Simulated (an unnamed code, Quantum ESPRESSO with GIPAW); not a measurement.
# Solid-state NMR of Rb3SiF7 by GIPAW

Wanted: NMR shieldings and quadrupolar couplings for each site of Rb3SiF7.

Main program and level: Quantum ESPRESSO with GIPAW 8.0dev (patched build); DFT, PBEsol, plane-wave PAW (pslibrary 1.0.0 recipes), scalar-relativistic, GIPAW; a patched development version of the program.

### Step 1. The structure

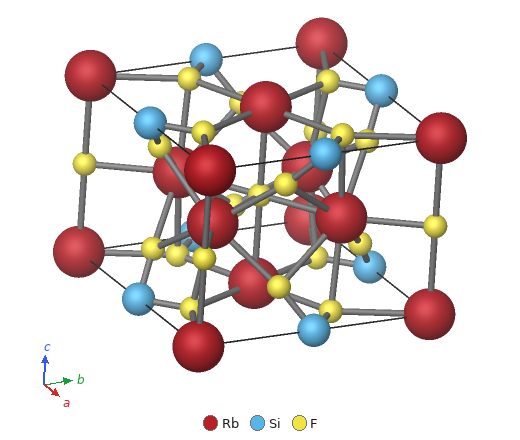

The cell as given, slightly off an axis (rubidium red, silicon blue, fluorine yellow). Some periodic images of atoms are drawn too.

The cell is an entry of the Crystallography Open Database; it need not be the form that is stable at ambient conditions.

This structure had its atoms relaxed beforehand (DFT, PBEsol, plane-wave PAW (pslibrary 1.0.0 recipes), Quantum ESPRESSO with GIPAW), starting from the database entry, since shieldings follow bond lengths closely.

### Step 2. Self-consistent run

GIPAW is a response on top of the ground state, so the wavefunctions come first. Their errors pass straight into the induced current, hence the tight threshold. No empty states are asked for: the response is solved without them. The mesh has a spacing of 0.40 Å⁻¹ at most. The PAW files were made with ld1.x from the pslibrary 1.0.0 recipes, with GIPAW reconstruction switched on (the recipe of F slightly mended, as the packaged one fails to give a sound file).

File scf.in:

```
&control
  calculation = 'scf'
  prefix = 'x'
  outdir = './tmp/'
  pseudo_dir = './'
/
&system
  ibrav = 0
  nat = 22
  ntyp = 3
  ecutwfc = 55
  ecutrho = 330
  nbnd = 80
/
&electrons
  conv_thr = 1.0d-10
  mixing_beta = 0.7
  electron_maxstep = 100
/
ATOMIC_SPECIES
  Rb 85.468 Rb.pbesol-spn-kjpaw_psl.1.0.0-gipaw.UPF
  Si 28.085 Si.pbesol-n-kjpaw_psl.1.0.0-gipaw.UPF
  F 18.998 F.pbesol-n-kjpaw_psl.1.0.0-gipaw.UPF
CELL_PARAMETERS angstrom
  7.95900000 0.00000000 0.00000000
  0.00000000 7.95900000 0.00000000
  0.00000000 0.00000000 5.82300000
ATOMIC_POSITIONS crystal
  Rb 0.80553032 0.69446968 0.50000000
  Rb 0.69446968 0.19446968 0.50000000
  Rb 0.19446968 0.30553032 0.50000000
  Rb 0.30553032 0.80553032 0.50000000
  Rb 0.50000000 0.50000000 -0.00000000
  Rb 0.00000000 0.00000000 -0.00000000
  Si 0.50000000 0.00000000 0.00000000
  Si 0.00000000 0.50000000 0.00000000
  F 0.50000000 0.50000000 0.50000000
  F 0.00000000 0.00000000 0.50000000
  F 0.84853242 0.65146758 0.00000000
  F 0.65146758 0.15146758 -0.00000000
  F 0.15146758 0.34853242 0.00000000
  F 0.34853242 0.84853242 -0.00000000
  F 0.10658414 0.60658414 0.79091659
  F 0.39341586 0.10658414 0.79091659
  F 0.89341586 0.39341586 0.79091659
  F 0.60658414 0.89341586 0.79091659
  F 0.60658414 0.89341586 0.20908341
  F 0.89341586 0.39341586 0.20908341
  F 0.39341586 0.10658414 0.20908341
  F 0.10658414 0.60658414 0.20908341
K_POINTS automatic
  2 2 3 0 0 0
```

Started as:

```console
$ mpirun -np 4 pw.x -nk 4 -in scf.in > scf.out
```

What it wrote:

```text
using ibrav=0 with symmetry is DISCOURAGED, use correct ibrav instead

     bravais-lattice index     =            0
     lattice parameter (alat)  =      15.0403  a.u.
     unit-cell volume          =    2489.2035 (a.u.)^3
     number of atoms/cell      =           22
     number of atomic types    =            3
     number of electrons       =       160.00
     number of Kohn-Sham states=           80
     kinetic-energy cutoff     =      55.0000  Ry
     charge density cutoff     =     330.0000  Ry
     scf convergence threshold =      1.0E-10
     mixing beta               =       0.7000
     number of iterations used =            8  plain     mixing
     Exchange-correlation= SLA-PW-PSX-PSC
                           (   1   4  10   8   0   0   0)
[...]
Rb                9.00    85.46800     Rb( 1.00)
     Si                4.00    28.08500     Si( 1.00)
     F                 7.00    18.99800     F ( 1.00)

     16 Sym. Ops., with inversion, found ( 8 have fractional translation)
[...]
number of k points=     6
[...]
Dense  grid:   251955 G-vectors     FFT dimensions: (  90,  90,  64)

     Smooth grid:   137187 G-vectors     FFT dimensions: (  72,  72,  54)

     Check: negative core charge=   -0.000003

     Initial potential from superposition of free atoms

     starting charge     159.8663, renormalised to     160.0000
     Starting wfcs are  112 randomized atomic wfcs

     Self-consistent Calculation

     iteration #  1     ecut=    55.00 Ry     beta= 0.70
     Davidson diagonalization with overlap
     ethr =  1.00E-02,  avg # of iterations =  2.0

     total energy              =   -2332.64335247 Ry
     estimated scf accuracy    <       2.29323018 Ry

     iteration #  2     ecut=    55.00 Ry     beta= 0.70
     Davidson diagonalization with overlap
     ethr =  1.43E-03,  avg # of iterations =  4.0

     total energy              =   -2333.18348141 Ry
     estimated scf accuracy    <       2.65253242 Ry

     iteration #  3     ecut=    55.00 Ry     beta= 0.70
     Davidson diagonalization with overlap
     ethr =  1.43E-03,  avg # of iterations =  3.0

     total energy              =   -2333.70488024 Ry
     estimated scf accuracy    <       0.13195291 Ry

[...]
total energy              =   -2333.73650567 Ry
[...]
iteration # 12     ecut=    55.00 Ry     beta= 0.70
     Davidson diagonalization with overlap
     ethr =  1.64E-13,  avg # of iterations =  3.7

     total energy              =   -2333.73650567 Ry
     estimated scf accuracy    <          1.7E-10 Ry

     iteration # 13     ecut=    55.00 Ry     beta= 0.70
     Davidson diagonalization with overlap
     ethr =  1.06E-13,  avg # of iterations =  2.5

     End of self-consistent calculation
     [one-electron energies left out]

!    total energy              =   -2333.73650567 Ry
     total all-electron energy =    -39702.106677 Ry
     estimated scf accuracy    <          9.1E-13 Ry

     The total energy is the sum of the following terms:
     one-electron contribution =    -460.00103013 Ry
     hartree contribution      =     323.91153712 Ry
     xc contribution           =    -261.06874250 Ry
     ewald contribution        =    -646.84779412 Ry
     one-center paw contrib.   =   -1289.73047604 Ry

     convergence has been achieved in  13 iterations
[...]
JOB DONE.
```

Run time: 2.3 min. Hardware: 4 MPI ranks of Arm Neoverse V1, shared host; peak memory 2.1 GiB; 9.4 min of CPU time.

It converged in 13 cycles to an estimated accuracy of 9e-13 Ry, on 6 irreducible k-points.

### Step 3. GIPAW: job nmr

A uniform field breaks periodicity, so gipaw.x applies it as a wave of small q and takes the limit. It solves for the first-order states, builds the induced current and gets the field at each nucleus by Biot–Savart; the PAW spheres add what the smooth waves miss near the nuclei. pawproj makes the reconstruction use the PAW data sets' own projectors.

File nmr.in:

```
&inputgipaw
  job = 'nmr'
  prefix = 'x'
  tmp_dir = './tmp/'
  restart_mode = 'from_scratch'
  verbosity = 'low'
  q_gipaw = 0.01
  spline_ps = .true.
  conv_threshold = 1.0d-11
  use_nmr_macroscopic_shape = .false.
  pawproj(1) = .true.
  pawproj(2) = .true.
  pawproj(3) = .true.
/
```

Started as:

```console
$ mpirun -np 4 gipaw.x -in nmr.in > nmr.out
```

What it wrote:

```text
[banner, memory and clock lines left out]
[a note of our patched build left out]

     Parallelizing q-star over 1 images

     IMPORTANT: XC functional enforced from input :
     Exchange-correlation= PBESOL
                           (   1   4  10   8   0   0   0)
     Any further DFT definition will be discarded
     Please, verify this is what you really want

     Check: negative core charge=   -0.000003
[...]
projs nearly linearly dependent: l=0  n1,n2= 1, 2  s=  0.99580793
[...]
alpha_pv=     47.3838 eV

     spline_ps is .false., expect some extrapolation errors

     q-space interpolation up to    66.00 Rydberg

     GIPAW job: nmr
     NMR macroscopic correction: no
[...]
Computing the magnetic susceptibility     isolve=0    ethr=  0.1000E-10
     Starting from scratch
     k-point #    1 of     6      pool #  1    cpu time:       2.9
[...]
End of magnetic susceptibility calculation

     f-sum rule (1st term):
          -148.3405          0.0000          0.0000
             0.0000       -148.3405          0.0000
             0.0000          0.0000       -148.3579

     f-sum rule (2nd term):
            -5.4023          0.0000          0.0000
             0.0000         -5.4023          0.0000
             0.0000          0.0000         -5.3913

     f-sum rule (should be  -153.7018):
          -153.7428          0.0000          0.0000
             0.0000       -153.7428          0.0000
             0.0000          0.0000       -153.7492

[... susceptibilities left out ...]
     Contributions to the NMR chemical shifts: -------------------------------

     Macroscopic shape contribution in ppm:                    0.00
             0.0000          0.0000          0.0000
             0.0000          0.0000          0.0000
             0.0000          0.0000          0.0000

     Core contribution in ppm:

     Atom  1  Rb  pos: (  0.805530  0.694470  0.365812)  core sigma:        3326.77
     Atom  2  Rb  pos: (  0.694470  0.194470  0.365812)  core sigma:        3326.77
     Atom  3  Rb  pos: (  0.194470  0.305530  0.365812)  core sigma:        3326.77
     Atom  4  Rb  pos: (  0.305530  0.805530  0.365812)  core sigma:        3326.77
     Atom  5  Rb  pos: (  0.500000  0.500000  0.000000)  core sigma:        3326.77
     Atom  6  Rb  pos: (  0.000000  0.000000  0.000000)  core sigma:        3326.77
     Atom  7  Si  pos: (  0.500000  0.000000  0.000000)  core sigma:         836.91
     Atom  8  Si  pos: (  0.000000  0.500000  0.000000)  core sigma:         836.91
     Atom  9  F   pos: (  0.500000  0.500000  0.365812)  core sigma:         305.83
     Atom 10  F   pos: (  0.000000  0.000000  0.365812)  core sigma:         305.83
     Atom 11  F   pos: (  0.848532  0.651468  0.000000)  core sigma:         305.83
     Atom 12  F   pos: (  0.651468  0.151468  0.000000)  core sigma:         305.83
     Atom 13  F   pos: (  0.151468  0.348532  0.000000)  core sigma:         305.83
     Atom 14  F   pos: (  0.348532  0.848532  0.000000)  core sigma:         305.83
     Atom 15  F   pos: (  0.106584  0.606584  0.578654)  core sigma:         305.83
     Atom 16  F   pos: (  0.393416  0.106584  0.578654)  core sigma:         305.83
     Atom 17  F   pos: (  0.893416  0.393416  0.578654)  core sigma:         305.83
     Atom 18  F   pos: (  0.606584  0.893416  0.578654)  core sigma:         305.83
     Atom 19  F   pos: (  0.606584  0.893416  0.152971)  core sigma:         305.83
     Atom 20  F   pos: (  0.893416  0.393416  0.152971)  core sigma:         305.83
     Atom 21  F   pos: (  0.393416  0.106584  0.152971)  core sigma:         305.83
     Atom 22  F   pos: (  0.106584  0.606584  0.152971)  core sigma:         305.83

     Bare contribution in ppm:

     Atom  1  Rb  pos: (  0.805530  0.694470  0.365812)  bare sigma:         109.53
[...]
Atom  2  Rb  pos: (  0.694470  0.194470  0.365812)  bare sigma:         109.53
[...]
Atom  3  Rb  pos: (  0.194470  0.305530  0.365812)  bare sigma:         109.53
[...]
Atom  4  Rb  pos: (  0.305530  0.805530  0.365812)  bare sigma:         109.53
[...]
Atom  5  Rb  pos: (  0.500000  0.500000  0.000000)  bare sigma:         112.23
[...]
Atom  6  Rb  pos: (  0.000000  0.000000  0.000000)  bare sigma:         112.23
[...]
Atom  7  Si  pos: (  0.500000  0.000000  0.000000)  bare sigma:         -26.23
[...]
Atom  8  Si  pos: (  0.000000  0.500000  0.000000)  bare sigma:         -26.23
[...]
Atom  9  F   pos: (  0.500000  0.500000  0.365812)  bare sigma:          79.22
[...]
Atom 10  F   pos: (  0.000000  0.000000  0.365812)  bare sigma:          79.22
[...]
Atom 11  F   pos: (  0.848532  0.651468  0.000000)  bare sigma:          83.76
[...]
Atom 12  F   pos: (  0.651468  0.151468  0.000000)  bare sigma:          83.76
[...]
Atom 13  F   pos: (  0.151468  0.348532  0.000000)  bare sigma:          83.76
[...]
Atom 14  F   pos: (  0.348532  0.848532  0.000000)  bare sigma:          83.76
[...]
Paramagnetic US L_R Q_R contribution in ppm:

     Atom  1  Rb  pos: (  0.805530  0.694470  0.365812)  para_lq sigma:         716.65
[...]
Atom  2  Rb  pos: (  0.694470  0.194470  0.365812)  para_lq sigma:         716.65
[...]
Atom  3  Rb  pos: (  0.194470  0.305530  0.365812)  para_lq sigma:         716.65
[...]
Atom  4  Rb  pos: (  0.305530  0.805530  0.365812)  para_lq sigma:         716.65
[...]
Atom  5  Rb  pos: (  0.500000  0.500000  0.000000)  para_lq sigma:         720.78
[...]
Atom  6  Rb  pos: (  0.000000  0.000000  0.000000)  para_lq sigma:         720.78
[...]
Atom  7  Si  pos: (  0.500000  0.000000  0.000000)  para_lq sigma:          -7.76
[...]
Atom  8  Si  pos: (  0.000000  0.500000  0.000000)  para_lq sigma:          -7.76
[...]
Atom  9  F   pos: (  0.500000  0.500000  0.365812)  para_lq sigma:        -321.49
[...]
Atom 10  F   pos: (  0.000000  0.000000  0.365812)  para_lq sigma:        -321.49
[...]
Atom 11  F   pos: (  0.848532  0.651468  0.000000)  para_lq sigma:        -304.70
[...]
Atom 12  F   pos: (  0.651468  0.151468  0.000000)  para_lq sigma:        -304.70
[...]
Atom 13  F   pos: (  0.151468  0.348532  0.000000)  para_lq sigma:        -304.70
[...]
Atom 14  F   pos: (  0.348532  0.848532  0.000000)  para_lq sigma:        -304.70
[...]
Atom 15  F   pos: (  0.106584  0.606584  0.578654)  para_lq sigma:        -305.02
[...]
Atom 16  F   pos: (  0.393416  0.106584  0.578654)  para_lq sigma:        -305.02
[...]
Atom 17  F   pos: (  0.893416  0.393416  0.578654)  para_lq sigma:        -305.02
[...]
Atom 18  F   pos: (  0.606584  0.893416  0.578654)  para_lq sigma:        -305.02
[...]
Atom 19  F   pos: (  0.606584  0.893416  0.152971)  para_lq sigma:        -305.02
[...]
Atom 20  F   pos: (  0.893416  0.393416  0.152971)  para_lq sigma:        -305.02
[...]
Atom 21  F   pos: (  0.393416  0.106584  0.152971)  para_lq sigma:        -305.02
[...]
Atom 22  F   pos: (  0.106584  0.606584  0.152971)  para_lq sigma:        -305.02
[...]
Total NMR chemical shifts in ppm: ---------------------------------------
     (adopting the Simpson convention for anisotropy and asymmetry)-----------

     Atom  1  Rb  pos: (  0.805530  0.694470  0.365812)  Total sigma:        3146.01
          3150.1910         21.8517          0.0000
            21.8517       3150.1910          0.0000
             0.0000          0.0000       3137.6500

     Rb      1    anisotropy:     39.05    eta:    0.3577
[...]
Atom  2  Rb  pos: (  0.694470  0.194470  0.365812)  Total sigma:        3146.01
[... its tensor is left out ...]
     Atom  3  Rb  pos: (  0.194470  0.305530  0.365812)  Total sigma:        3146.01
[... its tensor is left out ...]
     Atom  4  Rb  pos: (  0.305530  0.805530  0.365812)  Total sigma:        3146.01
[... its tensor is left out ...]
     Atom  5  Rb  pos: (  0.500000  0.500000  0.000000)  Total sigma:        3208.16
          3182.5080          0.7936         -0.0000
            -0.7936       3182.5080         -0.0000
            -0.0000         -0.0000       3259.4558

     Rb      5    anisotropy:     76.95    eta:    0.0000
[...]
Atom  6  Rb  pos: (  0.000000  0.000000  0.000000)  Total sigma:        3208.16
[... its tensor is left out ...]
     Atom  7  Si  pos: (  0.500000  0.000000  0.000000)  Total sigma:         484.13
           483.9119          1.0225          0.0000
             1.0225        483.9119         -0.0000
             0.0000          0.0000        484.5709

     Si      7    anisotropy:     -1.86    eta:    0.2926
[...]
Atom  8  Si  pos: (  0.000000  0.500000  0.000000)  Total sigma:         484.13
[... its tensor is left out ...]
     Atom  9  F   pos: (  0.500000  0.500000  0.365812)  Total sigma:         240.27
           238.5623         -0.6143         -0.0000
             0.6143        238.5623          0.0000
             0.0000          0.0000        243.6761

     F       9    anisotropy:      5.11    eta:    0.0000
[...]
Atom 10  F   pos: (  0.000000  0.000000  0.365812)  Total sigma:         240.27
[... its tensor is left out ...]
     Atom 11  F   pos: (  0.848532  0.651468  0.000000)  Total sigma:         257.80
           269.3939        -35.5662          0.0000
           -35.5662        269.3939          0.0000
             0.0000          0.0000        234.6215

     F      11    anisotropy:     70.74    eta:    0.0168
[...]
Atom 12  F   pos: (  0.651468  0.151468  0.000000)  Total sigma:         257.80
[... its tensor is left out ...]
     Atom 13  F   pos: (  0.151468  0.348532  0.000000)  Total sigma:         257.80
[... its tensor is left out ...]
     Atom 14  F   pos: (  0.348532  0.848532  0.000000)  Total sigma:         257.80
[... its tensor is left out ...]
     Atom 15  F   pos: (  0.106584  0.606584  0.578654)  Total sigma:         263.17
           256.5475         25.7764        -38.7263
            25.7764        256.5475        -38.7263
           -36.6235        -36.6235        276.4043

     F      15    anisotropy:    104.34    eta:    0.0686
[...]
Atom 16  F   pos: (  0.393416  0.106584  0.578654)  Total sigma:         263.17
[... its tensor is left out ...]
     Atom 17  F   pos: (  0.893416  0.393416  0.578654)  Total sigma:         263.17
[... its tensor is left out ...]
     Atom 18  F   pos: (  0.606584  0.893416  0.578654)  Total sigma:         263.17
[... its tensor is left out ...]
     Atom 19  F   pos: (  0.606584  0.893416  0.152971)  Total sigma:         263.17
[... its tensor is left out ...]
     Atom 20  F   pos: (  0.893416  0.393416  0.152971)  Total sigma:         263.17
[... its tensor is left out ...]
     Atom 21  F   pos: (  0.393416  0.106584  0.152971)  Total sigma:         263.17
[... its tensor is left out ...]
     Atom 22  F   pos: (  0.106584  0.606584  0.152971)  Total sigma:         263.17
[... its tensor is left out ...]
```

Run time: 24 min. Hardware: 4 MPI ranks; peak memory 1.4 GiB; 1.6 h of CPU time.

The f-sum rule is met to 0.047 of 153.7 (0.03 %). Converged shieldings require that this miss be small, but a small miss does not prove them.

From the symmetric part of each tensor, with principal values σ11 ≤ σ22 ≤ σ33: σ_iso is their mean, the span is σ33 − σ11 and the skew 3(σ_iso − σ22)/span. (gipaw.x prints an anisotropy in another convention.)

```tsv
site	atom no.	atoms in cell	σ_iso (ppm)	span (ppm)	skew
Rb(1)	1	4	3146	44	0.57
Rb(2)	5	2	3208	77	1.00
Si	7	2	484.1	2.0	-0.64
F(1)	9	2	240.3	5.1	1.00
F(2)	11	4	257.8	71.1	0.98
F(3)	15	8	263.2	106.7	0.91
```

The macroscopic shape term is switched off. For a spherical sample the valence susceptibility of this run would add about 9 ppm to every site, a rough estimate, since the susceptibility converges slowly and lacks part of the PAW terms. Differences within the crystal don't depend on it, but shieldings of different compounds can't be compared to better than a few ppm without it.

An axis of order three or more runs through Rb(2) and F(1), so two principal values coincide and the skew is ±1. In this run the largest span is that of F(3) (site symmetry m), with principal values 226.0, 230.8 and 332.7 ppm. On F(2) the most shielded direction lies along its short bond to Si: a field along the bond can't mix the bonding orbital with those across it, so the paramagnetic term is smallest there. On F(3) the most shielded direction lies along its short bond to Si: a field along the bond can't mix the bonding orbital with those across it, so the paramagnetic term is smallest there.

How the isotropic values are made up (ppm). The core part is that of the free atom's core; bare is the current of the smooth valence states; the last two are what the PAW spheres add to the diamagnetic and the paramagnetic current:

```tsv
site	core	bare	reconstruction, dia	reconstruction, para
Rb(1)	3326.8	109.5	-16.0	-274.3
Rb(2)	3326.8	112.2	-16.0	-214.9
Si	836.9	-26.2	1.6	-328.2
F(1)	305.8	79.2	42.8	-187.6
F(2)	305.8	83.8	43.3	-175.0
F(3)	305.8	84.7	43.3	-170.7
```

[end of part 1 of 2]

[Banner, clock, file and message-heading lines were taken out of the pw.x and gipaw.x logs.]

[Logs are printed without paths, hosts, clocks, repeated set-up lines and the standing remarks that a program may print on its own settings, such as how far it seeks lower states.]

[Hosts, paths, dates, database ids (printed as entryN), source tags and the programs' standing remarks are cut or masked in the printed files.]

[Where no reference line passes its bar on scatter, no shift is given, so a measured shift of this compound may stand uncompared.]
